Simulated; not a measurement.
# The interstitial Li_i (void) in In2O3 (R-3c) at charge 0, part 2 of 2

How does the lattice of In2O3 (R-3c) respond to Li_i (void) at charge 0, and which states lie at the filling edge? The model is a cell of 80 host atoms with 1 Li put in.

Plane-wave PAW DFT, r2SCAN; relaxation and single points of a defect supercell.

So far: Starting point; Geometry, r2SCAN.

## Step 2: Geometry, r2SCAN (continued)

Level of this step: plane-wave PAW DFT, r2SCAN; relaxation of all atoms of a defect supercell; PAW set soft_1.

Step by step:

```tsv
step	energy less that of the first step (eV)	largest force component (eV/Å)
1	0.0000	5.6153
2	-2.4584	1.2811
3	-2.8568	0.5112
4	-2.9413	0.0743
5	-2.9463	0.0469
6	-2.9467	0.0097
```

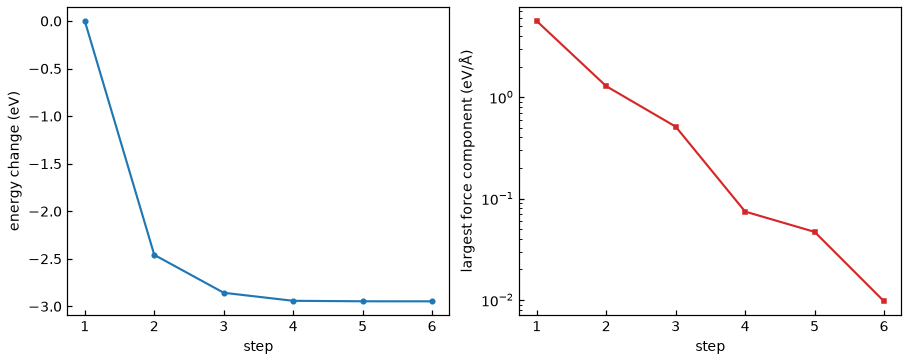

Energy and largest force along the relaxation.

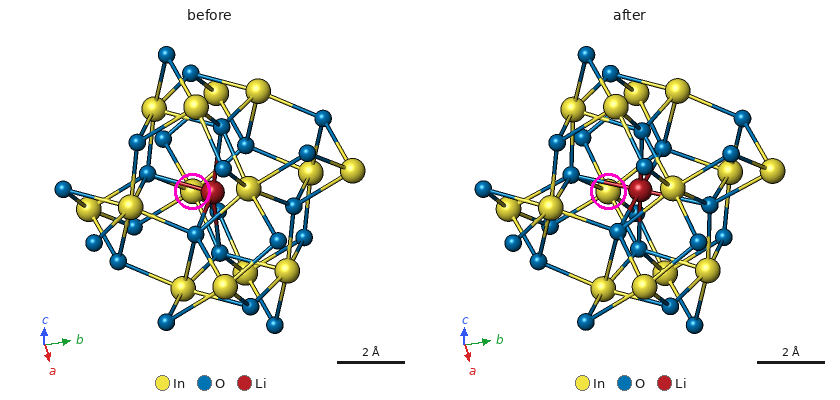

Before and after: the atoms that start within 5 Å of the centre. In3, which moves most, is ringed if it is among them.

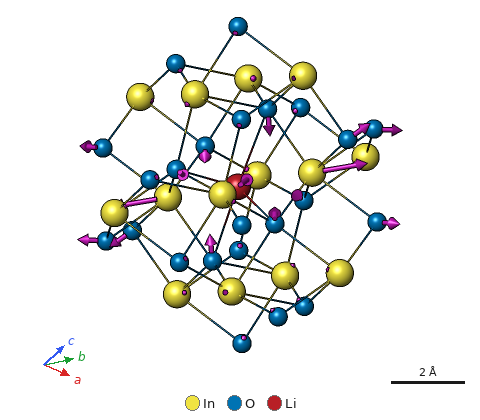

Displacements in the relaxation from the typed sites near the centre, exaggerated, the mean shift taken out; the longest in the cell stands for 0.32 Å.

The atoms that moved most (Å, from the sites as typed, ahead of the random displacement, the mean shift of all atoms taken out):

```tsv
atom	dx	dy	dz	length
In3	0.002	-0.001	-0.317	0.317
In1	0.002	-0.001	0.317	0.317
Li81	-0.238	0.112	0.000	0.263
In4	0.003	-0.001	-0.174	0.174
In2	0.003	-0.001	0.174	0.174
O45	0.064	-0.006	0.130	0.145
O29	0.029	-0.057	-0.130	0.145
O20	0.037	0.050	-0.130	0.144
```

The largest force component ends at 0.0097 eV/Å, within the tolerance of 0.02 eV/Å. The energy fell by 2.95 eV, counted from the randomly displaced start.

Neighbours of Li81 at the end:

```tsv
atom	distance (Å)
O8	2.164
O7	2.167
O6	2.170
O10	2.174
O9	2.179
O5	2.180
In1	2.398
In3	2.398
```

## Step 3: Single point

Defect states can disperse in a cell of this size, so the energy is taken again at a 2×2×2 shifted mesh, on the relaxed structure. This run also reports how far each state near the gap is spread, and the spin density at the nuclei.

The sampling is now a 2×2×2 shifted mesh.

q0_M1.point/input.yaml

```yaml
crystal:
  checkpoint: "../q0_M1.relax.run"
  host: checkpoint
basis:
  ecutwfc: 500
  xc_grid: 2
hamiltonian:
  xc: r2scan
  pseudopotentials: { kind: paw, paw: { folder: soft_1 } }
kpoints:
  mp_grid: { grid: [2, 2, 2], shift: [0.5, 0.5, 0.5] }
magnetization:
  spin_polarized: true
  initial_magnetization: 1
  spin_locking: { lock_magnetization: hard }
scf:
  occupations: { method: fermi_dirac, width: 0.01 }
  max_iter: 80
output:
  forces: true
  eigenvalues: true
  charged_corrections:
    epsilon: [5.22, 5.22, 4.98]
    static_epsilon: [12.14, 12.14, 15.15]
    defect_position: [0.266581, 0.22134, 0.262079]
  eigenstates: { localisation: true }
  populations: true
  efg: {}
  band_densities: [{ bands: [v1, v1] }, { bands: [c1, c1] }]
  write_density: true
  write_potential: true
  volumetric_format: npy
  elf: true
checkpoint:
  read: "../q0_M1.relax.run"
  write: "../q0_M1.point.run"
  compress: false
  write_wavefunctions: false
  write_every: 100000
```

Started as:

```
$ dft run input.yaml --threads 4 --pin off --max-ram 15073MiB --backend cpu --events-out ev --progress --plain --runs-dir out
```

Numbers of over 12 decimals in the logs are rounded to 6 here.

Log:

```text
[...]
crystal.checkpoint: the structure is that of <dir>, a `relax` run, at its step 6: its result, under r2scan at a charge of 0 e; 81 atoms read, 0 with a starting moment; crystal.structure_sha256 for this input is
In: output.efg is read without spin–orbit coupling, which moves field gradients at and beside such atoms by some per cent and up to a factor of two; PAW files take it under magnetization.noncollinear and magnetization.spin_orbit
[...]
Crystal: 81 atoms, lattice volume = 1020.616 Å³
Basis set: ecut = 500 eV, 25859 PW (Γ), exchange–correlation on 180×180×180 points (8 copies of the dense FFT grid, shifted against one another)
Bands: 435, of which v1, the nominal top of the filled ones, is band 354 counted from 1 (353 counted from 0)
Symmetry: 1 space group operations
[...]
k-points: 4 of 8 (time reversal used)
[...]
Stability of the state it starts from, as read at its close in the collinear treatment: not read, because the mixer in use, unlike msr1, does not test its closes by its own steps (another_mixer); its run was given moments
Starting moments: Σ|m| = 1 μB on 81 of 81 sites; this step starts from the density that it was given
[...]
SCF iter   8: F=-207099.018959 eV  HF=-207099.018959 eV  |F-HF|=1.27e-8  |Δ(HF+E_count)|=   1.53e-7  Δρ=6.53e-7 (↑6.53e-7 ↓5.38e-7)  dr2=1.17e-8  dr2_τ=1.40e-10  dr2_m=3.58e-10  M=1.000 μB ∫|m|=1.055 μB  ethr=1.41e-11  ⟨swp⟩=7.0  Hψ=17837  notcnv=0
SCF 1 converged in 8 iterations: F = -207099.018959 eV  dr2 = 1.17e-8
[...]
this state was not tested for a lower state beside it, because the mixer in use, unlike msr1, does not test its closes by its own steps (another_mixer; see scf.mixing.algorithm and scf.lower_state_search)
SCF converged after 8 iterations
Magnetization: 1.0000 μB (354.0000 up, 353.0000 down)
Absolute magnetization: 1.0294 μB (∫|ρ↑−ρ↓|, with the PAW one-centre terms)
[...]
Per-site moments (μB) at R_I (Å): [(0.00352858, 0.889019), (0.00387596, 0.867073), (0.00352879, 0.889026), [... 78 left out ...]
Free energy (F): -207099.018959 eV
[...]
Internal energy: -207099.018959 eV  (E = F + TS)
E sigma→0 (E₀):  -207099.018959 eV
Fermi energy:    11.273999 (↑ 12.047246, ↓ 9.664828) eV
[...]
--- Forces (eV/Å), atoms counted from 1 ---
  atom   1  In     0.00030066     0.00072004     0.01234291
  atom   2  In     0.00018177     0.00039594     0.00527853
  atom   3  In     0.00050840    -0.00021939    -0.01094260
  [... 1 atom left out ...]
  atom   5  O     -0.00238670    -0.01295408    -0.00056249
  atom   6  O     -0.00961441     0.01021661    -0.00095325
  atom   7  O      0.01348590     0.00435502    -0.00088397
  atom   8  O      0.00428165     0.01365609     0.00107702
  atom   9  O     -0.01274523    -0.00495673    -0.00038942
  atom  10  O      0.01022404    -0.00918874     0.00127867
  [... 11 atoms left out ...]
  atom  22  In     0.00579861    -0.00302542    -0.00005457
  [... 58 atoms left out ...]
  atom  81  Li    -0.00137212     0.00031760    -0.00093247
  max |Σ_I F_I| component: 2.82e-4 eV/Å
--- PAW observables at the nuclei: V_zz in 10²¹ V/m², potentials from the cell's mean, atoms counted from 1 ---
  atom   1  In V_zz =    -1.390685   η = 0.0279   by run symmetry: allowed
            electrostatic potential = -7942.484633 V   contact ρ = 1198061.674491 e/Å³   contact ρ_s (e/Å³): all electrons +2.275053, valence +2.210851
  [... 2 lines on atoms farther from the defect left out ...]
  atom   3  In V_zz =    -1.391418   η = 0.0243   by run symmetry: allowed
[...]
atom   5  O  V_zz =    -3.912094   η = 0.9106   by run symmetry: allowed
[...]
atom   6  O  V_zz =    -3.912209   η = 0.9134   by run symmetry: allowed
[...]
atom   7  O  V_zz =    -3.907933   η = 0.9130   by run symmetry: allowed
[...]
atom   8  O  V_zz =    -3.910438   η = 0.9138   by run symmetry: allowed
[...]
atom   9  O  V_zz =    -3.913412   η = 0.9112   by run symmetry: allowed
[...]
atom  10  O  V_zz =    -3.908807   η = 0.9117   by run symmetry: allowed
[...]
atom  22  In V_zz =    +6.132822   η = 0.1522   by run symmetry: allowed
[...]
atom  81  Li V_zz =    +0.377217   η = 0.0011   by run symmetry: allowed
[...]
--- Band table (eV; the first three rows and the last of 8) ---
[...]
[... further k-points left out ...]
--- Löwdin populations: 81 sites ---
  site symbol       q [e]    m [muB]
     0     In     11.8369     0.0139
     1     In     11.7521     0.0189
     2     In     11.8369     0.0139
  [... 1 atom left out ...]
     4      O      6.8195     0.0094
     5      O      6.8202     0.0094
     6      O      6.8205     0.0094
     7      O      6.8207     0.0094
     8      O      6.8196     0.0094
     9      O      6.8200     0.0094
  [... 11 atoms left out ...]
    21     In     11.7649     0.0172
  [... 58 atoms left out ...]
    80     Li      2.1404     0.0103
  spilling = 0.003735 (of n_electrons = 707.000000)
--- Band densities, each state counted as filled ---
  window                                       electrons  max residual (eV)  cut levels
  bands: [v1, v1]                    1.000000 + 1.000000             1.5e-4           0
  bands: [c1, c1]                    1.000000 + 1.000000             1.6e-4           0
```

Wall time 9.6 min (4 threads of Arm Neoverse V1, shared host); peak memory 11 GiB.

Under r2SCAN at a 2×2×2 shifted mesh the largest force component on this structure is 0.02 eV/Å.

From eigenstates.tsv, first k-point; energies on the run's zero. The participation number counts the atoms that a state is spread over, of 81; bands count from 0.

```tsv
spin	band	energy (eV)	occupation	participation	largest share on	share
down	347	8.454	1.00	42.8	O17	0.04
down	348	8.481	1.00	42.2	O35	0.05
down	349	8.481	1.00	42.2	O59	0.05
down	350	8.502	1.00	45.3	O78	0.04
down	351	8.520	1.00	38.3	O15	0.05
down	352	8.520	1.00	38.3	O30	0.05
down	353	10.787	0.00	80.1	In2	0.01
down	354	12.603	0.00	80.0	In2	0.01
down	355	13.892	0.00	59.0	In4	0.04
down	356	13.901	0.00	66.8	In42	0.03
down	357	13.901	0.00	66.8	In24	0.03
up	348	8.463	1.00	42.4	O35	0.05
up	349	8.463	1.00	42.4	O59	0.05
up	350	8.484	1.00	45.0	O78	0.04
up	351	8.502	1.00	38.5	O15	0.05
up	352	8.502	1.00	38.5	O30	0.05
up	353	10.751	1.00	80.1	In2	0.01
up	354	12.569	0.00	80.0	In2	0.01
up	355	13.855	0.00	58.8	In4	0.04
up	356	13.866	0.00	67.0	In42	0.03
up	357	13.866	0.00	67.0	In24	0.03
up	358	14.054	0.00	63.8	In72	0.04
```

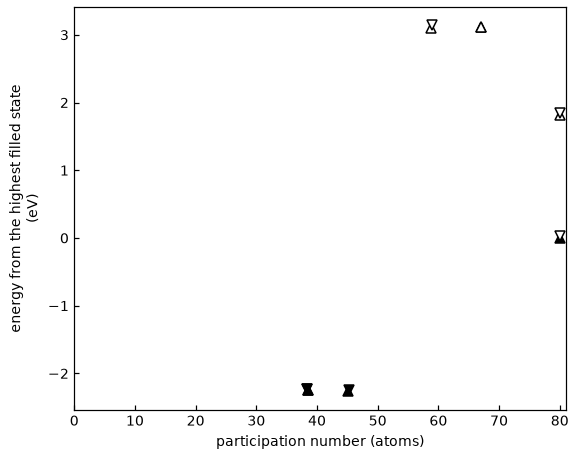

States next to the filling edge at the first k-point: energy against spread. Filled marks are occupied, open marks empty; triangles up and down are the spins.

Löwdin populations of the atoms near the centre, and their excess over far atoms of the same element, which can also hold differences between inequivalent host sites (the log counts sites from 0):

```tsv
atom	distance from the centre (Å)	electrons	excess
Li81	0.26	2.140	-
O8	1.99	6.821	0.036
O7	1.99	6.821	0.036
O10	2.19	6.820	0.035
O6	2.19	6.820	0.035
O9	2.37	6.820	0.035
O5	2.37	6.820	0.034
In1	2.41	11.837	0.084
```

The atoms' spheres hold 0.52 of the 1 μB, none over 0.01 μB.

Contact couplings A = (2/3) μ0 ge μB gN μN ρs / (2S h), for each element's most abundant magnetic isotope:

```tsv
atom	isotope	distance from the centre (Å)	contact spin density (e/Å³)	A (MHz)
In4	115In	5.39	2.81	409.7
In2	115In	5.38	2.80	409.5
In72	115In	6.22	2.70	394.6
In74	115In	6.11	2.70	394.4
In44	115In	3.05	2.62	382.1
In22	115In	2.93	2.62	382.1
In12	115In	3.31	2.62	382.0
In14	115In	3.09	2.62	381.9
In24	115In	3.45	2.61	381.8
In42	115In	3.35	2.61	381.7
```

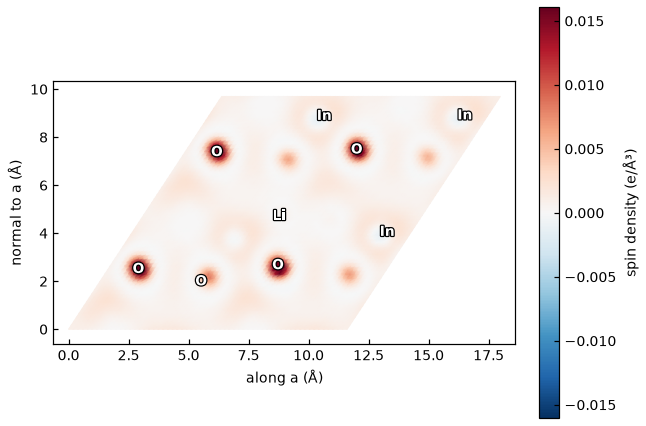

Spin density in the ac plane at fractional y = 0.221, through the centre, with atoms of O and In and Li within 0.45 Å of it.

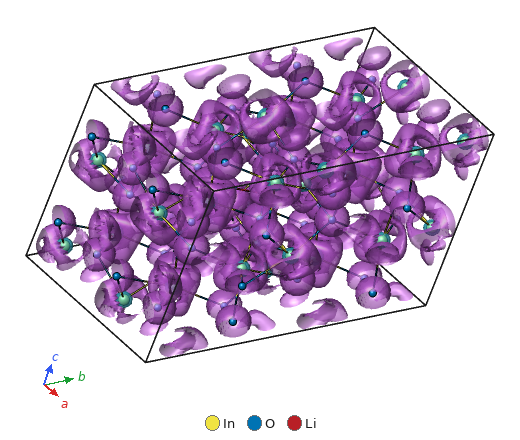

Surfaces of spin density = ±0.0016 e/Å³, which hold about 50 % of the integral of its size. The two colours are the two signs. Bonds to atoms that aren't drawn are left out.

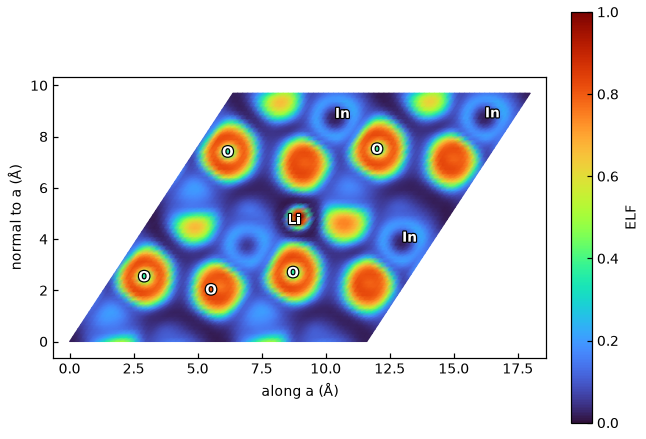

ELF in the ac plane at fractional y = 0.221, through the centre, with atoms of O and In and Li within 0.45 Å of it. It is the smooth field of the valence electrons, not physical close to the nuclei.

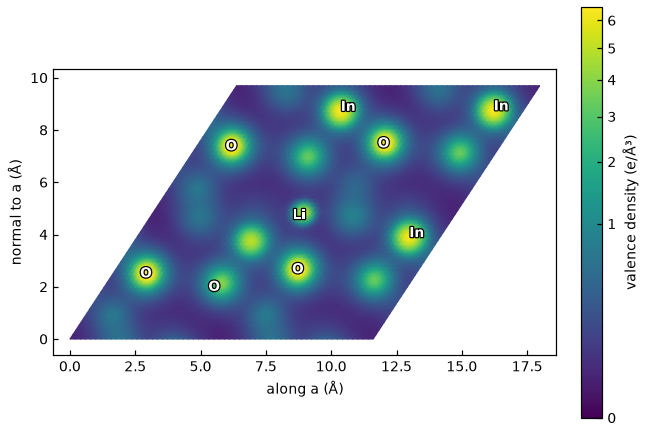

Valence density in the ac plane at fractional y = 0.221, through the centre, with atoms of O and In and Li within 0.45 Å of it. It is the smooth field of the valence electrons, not physical close to the nuclei. The colour scale is stretched toward low values.

From the caveats of place-levels on the r2SCAN run of this state at a 2×2×2 shifted mesh, each cut to its opening words:

- charge 0 (1 μB): a band-filling correction moves a carrier to the host's band edge, which changes its energy by -1.031 eV
- charge 0 (1 μB): its moments are held at its close (magnetization.spin_locking), by a field of 0.487 eV a Bohr magneton, and its energy and levels are of the state that this [...]
- charge 0 (1 μB): flagged: stability check not made

## Step 4: Outcome

| Item | Value |
| --- | --- |
| charge | 0 |
| total moment | 1.00 μB, locked in the input |
| energy gained in the first finished relaxation of this state as set up | 2.95 eV, from the start as set up |
| largest displacement from the places given at the start | 0.32 Å |
| neighbours of Li81 | O 2.16, O 2.17, O 2.17, O 2.17, O 2.18, O 2.18 Å |
| states at the filling edge | highest filled above lowest empty |

In words: At charge 0 the cell relaxes by 2.95 eV from its start (a figure that depends in part on that start) in its first finished relaxation; after the last one (r2SCAN) atoms stand up to 0.32 Å from the places given at the start. place-levels (r2SCAN) holds charge 0 at 1 μB, and puts (+1/0) at 1.82 eV (with band filling) above the valence top, with a gap of 1.80 eV. The energy fell by 2.947 eV from the randomly displaced start; against the sites as typed, In3 ends farthest off, by 0.32 Å, once the mean shift is taken out. Under r2SCAN at a 2×2×2 shifted mesh, the highest filled level lies above the lowest empty one, over k-points or spin channels, under a smearing of 0.01 eV. Under r2SCAN at a 2×2×2 shifted mesh, the place-levels run that reads this state adds a band-filling term of -1.03 eV, which it does where it finds carriers beyond a band edge of the host. Under r2SCAN the spin or a carrier reads as spread out; as far as it is, those hyperfine couplings shrink as the cell grows and aren't those of a centre alone. Keep in mind: r2SCAN makes the gap too small and tends to spread out bound carriers; spin–orbit coupling, which can matter with heavy atoms, is left out.

[Logs are printed without paths, hosts, clocks, repeated set-up lines and the standing remarks that a program may print on its own settings, such as how far it seeks lower states.]

[Hosts, paths, dates, database ids (printed as entryN), source tags and the programs' standing remarks are cut or masked in the printed files.]

[A defect's name tells the site on which it was built; relaxed atoms can leave that site.]

[For some hosts the program warned that the k-mesh of the response run may be too coarse for force constants and the static dielectric constant; such warnings are not shown here.]
